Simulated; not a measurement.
Input

```
crystal:
  lattice: { a: 4.22, b: 4.22, c: 4.22, alpha: 90.0, beta: 90.0, gamma: 90.0 }
  space_group: 225
  reduce_to_primitive: true
  atoms:
    - { symbol: Ta, wyckoff: "4a", position: [0.0, 0.0, 0.0] }
hamiltonian:
  xc: pbesol
  pseudopotentials: { kind: paw }
kpoints:
  mp_grid: { grid: [11, 11, 11] }
scf:
  occupations: { method: tetrahedron }
output:
  forces: true
  stress: true
  write_density: true
  write_potential: true
  elf: true
  volumetric_format: npy
```

Command:

```sh
dft run input.yaml --threads 1 --pin off --max-ram 2560MiB --backend cpu --events-out ev --progress --plain --runs-dir out
```

Below, planes, directions and counts refer to the conventional cell (a = 4.22 Å, b = 4.22 Å, c = 4.22 Å, α = 90.00°, β = 90.00°, γ = 90.00°).

Space group Fm-3m; computed pressure about −6 GPa in this cell.

Level of theory: Kohn-Sham DFT of a periodic cell, PBEsol, built-in PAW.

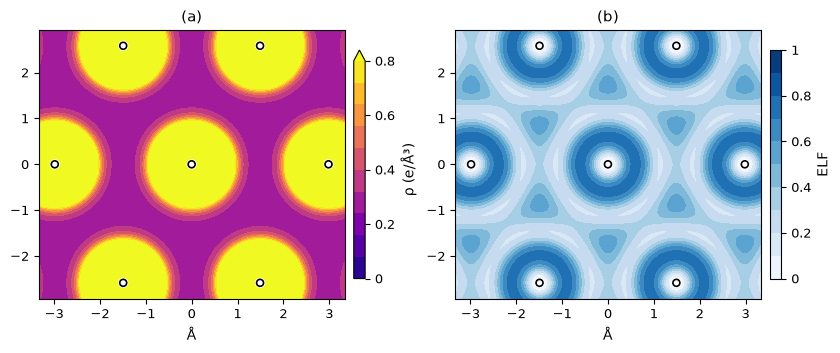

Ta. (a) valence pseudo-density; (b) electron localisation function on the (111) plane of the conventional cell. Circles mark the nuclei in the plane (Ta).

The density is the valence pseudo-density of a PAW calculation; it isn't the true density close to the nuclei.

Question: Interpret the plot.

Answer:
- The plane passes through Ta nuclei.
- Ta–Ta (2.98 Å): ρ is about 0.27 e/Å³ halfway; the ELF is about 0.30 at the midpoint.
- Between the atoms the lowest density in this plane is 0.25 e/Å³.
- The features right at Ta lie inside the PAW spheres, where the map follows smoothed inner orbitals and isn't to be read closely.

Timing: the PBEsol single point behind this needed 0.91 s on one thread of Arm Neoverse V2. The host was shared, and the program was a development build.
